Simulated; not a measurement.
# Second-order optical response of CuI (Marshite)

How strongly does CuI (Marshite) double the frequency of light? The cell comes from an older database entry, whose edges can differ from later determinations, mostly by under a per cent.

Main program and level: unnamed code; DFT, PBE, plane-wave PAW, default files, scalar-relativistic, independent-particle optical response without local fields.

The database entry behind the starting cell differs from later determinations by our own check (about 0.15 % long (mineral sample)), so it need not match the best structure at ambient conditions.

### 1. Set-up

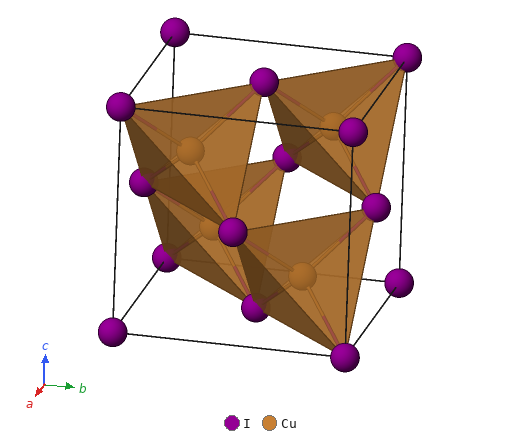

Start, viewed slightly off an axis; iodine purple, copper orange. This picture shows the conventional cell, with its axes. Bonds to atoms that aren't drawn are left out. Some periodic images of atoms are drawn too.

### 2. Ground state and bands

First the ground state: is it a metal or has it a gap?

This step: DFT, PBE, plane-wave PAW, default files, scalar-relativistic, ground state.

Input file input.yaml:

```yaml
crystal:
  lattice:
    - [0.0, 3.0315, 3.0315]
    - [3.0315, 0.0, 3.0315]
    - [3.0315, 3.0315, 0.0]
  atoms:
    - { symbol: I, position: [0.0, 0.0, 0.0] }
    - { symbol: Cu, position: [0.75, 0.75, 0.75] }
kpoints:
  mp_grid: { grid: [6, 6, 6] }
  band_path:
    path:
      - [[0.0, 0.0, 0.0], [0.5, 0.0, 0.5], [0.5, 0.25, 0.75], [0.375, 0.375, 0.75], [0.0, 0.0, 0.0], [0.5, 0.5, 0.5], [0.625, 0.25, 0.625], [0.5, 0.25, 0.75], [0.5, 0.5, 0.5], [0.375, 0.375, 0.75]]
      - [[0.625, 0.25, 0.625], [0.5, 0.0, 0.5]]
    npoints: 6
scf:
  occupations: { method: fermi_dirac, width: 0.05 }
  n_extra_bands: 6
hamiltonian:
  xc: pbe
  pseudopotentials: { kind: paw }
output:
  forces: true
  stress: true
  populations: true
  write_bands: true
  write_density: true
  write_potential: true
  elf: true
  volumetric_format: npy
```

Started as:

```
dft run input.yaml --threads 4 --pin off --max-ram 8192MiB --backend cpu --events-out ev --progress --plain --runs-dir out
```

Numbers of over 12 decimals in the logs are rounded to 6 here.

Output:

```text
[...]
Crystal: 2 atoms, lattice volume = 55.719 Å³
Basis set: ecut = 420 eV, 1067 PW (Γ), exchange–correlation on 60×60×60 points (8 copies of the dense FFT grid, shifted against one another)
Bands: 24, of which v1, the nominal top of the filled ones, is band 18 counted from 1 (17 counted from 0)
[...]
Space group: F-43m (ITA 216), of the structure as read, at distance tolerance 3.8e-5 Å
k-points: 16 of 216 (time reversal used)
[...]
preconditioner: auto → none  [insulator: Δε(μ)=1.133 eV  Ē_g=10.437 eV  σ=0.050 eV  W_gap=1.00  n_scr=14 (ndim 8)  ℏωp=21.1 eV  f_vac=0.179  D(μ)=0.00/eV (n_scr^D=0)  ε∞_Penn≈5.1]
[...]
SCF 1 converged in 6 iterations: F = -14138.363596 eV  dr2 = 6.45e-9
[...]
SCF converged after 6 iterations
Free energy (F): -14138.363596 eV
[...]
Fermi energy:    8.748150 eV
[...]
```

The job ended after 1.9 s (4 threads of Arm Neoverse V1, shared host; peak memory 0.35 GiB).

Numbers from this step:

* free energy: -14138.3636 eV
* Fermi energy: 8.748 eV
* gap by band count: 1.121 eV
* electrons: 36
* symmetry operations: 24
* pressure: 0.3333 GPa
* volume: 55.72 Å³
* gap on the path: 1.121 eV
* least direct gap on the path: 1.121 eV

There is a gap, 1.12 eV on the path. The cell is left with a pressure of 0.3 GPa, as it stands unrelaxed at this level.

### 3. Spectrum

The spectrum is a sum over vertical transitions between filled and empty bands at the fixed density, so many empty bands are needed.

This step: DFT, PBE, plane-wave PAW, default files, scalar-relativistic, independent-particle optical response without local fields.

input.yaml, the sections that differ from step 2:

```yaml
kpoints:
  mp_grid: { grid: [6, 6, 6] }
scf:
  occupations: { method: fixed }
output:
  optics:
    e_range: [0, 20]
    de: 0.05
    sigma: 0.15
    nscf_kmesh: { grid: [8, 8, 8] }
    bands: { spectra_wanted_up_to: 20 }
# crystal, hamiltonian: as in step 2
```

Output:

```text
[...]
Crystal: 2 atoms, lattice volume = 55.719 Å³
Basis set: ecut = 420 eV, 1067 PW (Γ)
Bands: 22, of which v1, the nominal top of the filled ones, is band 18 counted from 1 (17 counted from 0)
Symmetry: 24 space group operations
[...]
k-points: 16 of 216 (time reversal used)
[...]
SCF iter   1: F=—  HF=-14138.363665 eV  |F-HF|=—  |Δ(HF+E_count)|=         —  Δρ=1.30e-3  dr2=7.13e-4  ethr=1.77e-3  ⟨swp⟩=5.1  Hψ=1430  notcnv=0  defer=28
[...]
SCF iter  10: F=-14138.363597 eV  HF=-14138.363597 eV  |F-HF|=7.28e-12  |Δ(HF+E_count)|=  3.64e-12  Δρ=2.91e-8  dr2=3.02e-13  ethr=1.00e-12  ⟨swp⟩=6.3  Hψ=1220  notcnv=0
SCF 1 converged in 10 iterations: F = -14138.363597 eV  dr2 = 3.02e-13
[...]
NSCF: frozen V_eff on 29 k-points
output.optics: what the bands over the 46 summed would add to eps1, eps2 and the energy-loss function is held between a lower and an upper bound (9 Lanczos steps). eps1, eps2 and their loss function (loss_summed_bands) are given on every row as the summed bands alone make them. Along an axis, on a row where the two bounds hold the loss function to about 1 % of the greater of itself and 0.5 % of |1/eps|, its cell (loss_completed) is given, with the completed eps1 and eps2 that it is formed of (a cell that is left empty reads nan in the table and null in the record). The two bounds hold it so along every axis on all 401 rows up to 20.000 eV. [rest of the remark cut]
SCF converged after 10 iterations
Free energy (F): -14138.363597 eV
[...]
Internal energy: -14138.363597 eV  (E = F + TS)
E sigma→0 (E₀):  -14138.363597 eV
Fermi energy:    8.157442 eV
[...]
--- Band table (eV; the first three rows and the last of 16) ---
  k-point 0: bands = [... 14 lower, 6.3085, 8.1574, 8.1574, 8.1574, 9.2782, 13.0325, 13.0325, 13.0325]
  k-point 1: bands = [... 14 lower, 6.2996, 7.2909, 7.9641, 7.9641, 10.2071, 13.0299, 13.3802, 13.3802]
  k-point 2: bands = [... 14 lower, 6.3106, 6.6040, 7.6175, 7.6175, 10.3875, 13.6406, 13.6406, 14.5709]
  k-point 15: bands = [... 14 lower, 6.2660, 6.3912, 6.5815, 6.8618, 12.0144, 12.0595, 15.2502, 15.3167]
```

Run time: 14 s. Hardware: 4 threads; peak memory 0.74 GiB.

The column dr2 measures how far the density is from self-consistency, as an energy; F and HF (Harris–Foulkes) agree once it is small.

Numbers from this step:

| Quantity | Value |
| --- | --- |
| electronic dielectric constant ε∞, mean over x, y and z (by symmetry where fewer were run) | 6.800 |
| absorption onset, first axis (α over 10⁴ cm⁻¹, or the direct gap if that lies higher) | 1.201 eV |
| main peak of Im epsilon, first axis | 6.893 eV |
| photocurrent from vertical transitions in a film 500 nm thick on a perfect mirror (two passes), AM1.5G, no front reflection, all carriers collected | 39.30 mA/cm² |
| least direct gap on the mesh | 1.121 eV |
| bands summed | 46 |
| spectra valid up to | 29.15 eV |
| program's estimate of the k-sum error in Im epsilon | 0.08 % |
| electrons in the f-sum | 18.40 |

The Im ε, any direction has structure finer than the step of the table below, so its rows give means over 2 eV, whole bins alone (the curve runs from 0 to 20 eV). Peaks (eV: height): 4.3: 10.5, 6.0: 10.1, 6.9: 12.5.

The Im ε, any direction by photon energy; means over each step:

```
photon energy (eV)  Im ε, any direction
                 2                 1.57
                 4                 5.38
                 6                 7.81
                 8                 4.77
                10                 2.58
                12                 1.17
                14                0.880
                16                0.659
                18                0.532
```

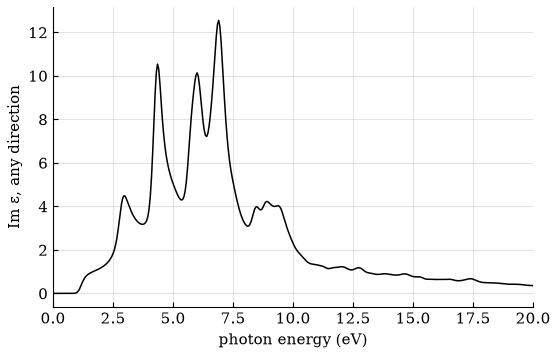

Im ε, any direction, plotted against photon energy.

### 4. Second-order susceptibility

The static χ(2) follows from first-order wave functions by the 2n+1 theorem, local fields included.

This step: DFT, PBE, plane-wave PAW, default files, scalar-relativistic, static second-order response by perturbation theory.

input.yaml, the sections that differ from step 3:

```yaml
dielectric:
  raman: true
# crystal, kpoints, scf, hamiltonian: as in step 3
# output: removed
```

Output:

```text
[...]
Crystal: 2 atoms, lattice volume = 55.719 Å³
Basis set: ecut = 420 eV, 1067 PW (Γ), exchange–correlation on 60×60×60 points (8 copies of the dense FFT grid, shifted against one another)
Bands: 22, of which v1, the nominal top of the filled ones, is band 18 counted from 1 (17 counted from 0)
[...]
k-points: 46 of 216 (irreducible under 4 space group operations, time reversal used)
[...]
SCF 1 converged in 8 iterations: F = -14138.363596 eV  dr2 = 8.92e-11
[...]
DFPT response loops at Γ: preconditioner auto → none (the input reference at scf.mixing.eps_inf says where Resta's filter doesn't serve); β = 0.50; Broyden in place of MSR1
[...]
Bands: 19, of which v1, the nominal top of the filled ones, is band 18 counted from 1 (17 counted from 0)
k-points: 60
[...]
SCF 1 converged in 6 iterations: F = -14138.365186 eV  dr2 = 6.70e-11
[...]
SCF converged after 8 iterations
Free energy (F): -14138.363596 eV
[...]
Fermi energy:    8.157436 eV
[...]
ε∞ (high-frequency dielectric tensor):
[...]
solved inside a basis spanned on kpoints, on 8×8×8 k-points transformed towards the longest dipole: ε∞ is read to err by 1.8e-2, Z* by 2.0e-2 e (field_mesh: kpoints solves on kpoints); Z* is corrected for what the basis lacks
[...]
```

It took 2 min on 4 threads; peak memory 0.93 GiB; 7.7 min of CPU time.

Read-outs, printed or worked out from the files:

| Item | Value |
| --- | --- |
| largest chi(2) component at low energy | 0.4802 pm/V |

Static second-order susceptibility; symmetry ties some of these components together. Chi2, by row:

```
component  χ(2) (pm/V)  d (pm/V)
      xyz        -0.48     -0.24
```

### 5. Results

| Quantity | Value |
| --- | --- |
| gap on the path | 1.12 eV |
| least direct gap on the path | 1.12 eV |
| electronic dielectric constant ε∞, mean over x, y and z (by symmetry where fewer were run) (independent particles) | 6.80 |
| absorption onset, first axis (α over 10⁴ cm⁻¹, or the direct gap if that lies higher) | 1.20 eV |
| main peak of Im epsilon, first axis | 6.89 eV |
| photocurrent from vertical transitions in a film 500 nm thick on a perfect mirror (two passes), AM1.5G, no front reflection, all carriers collected | 39.3 mA/cm² |
| largest chi(2) component at low energy (second-order susceptibility) | 0.480 pm/V |

**Reading.** The largest component at low energy is 0.480 pm/V. In the base spectrum excitons and phonon-assisted transitions are missing, and so are local fields; PBE gaps are as a rule too small, which pulls the onset down and ε∞ up. In the base run ε includes the program's bounded estimate of what the bands above those summed add. Spin-orbit coupling is left out although heavy atoms are present.

[Logs are printed without paths, hosts, clocks, repeated set-up lines and the standing remarks that a program may print on its own settings, such as how far it seeks lower states.]

[Hosts, paths, dates, database ids (printed as entryN), source tags and the programs' standing remarks are cut or masked in the printed files.]
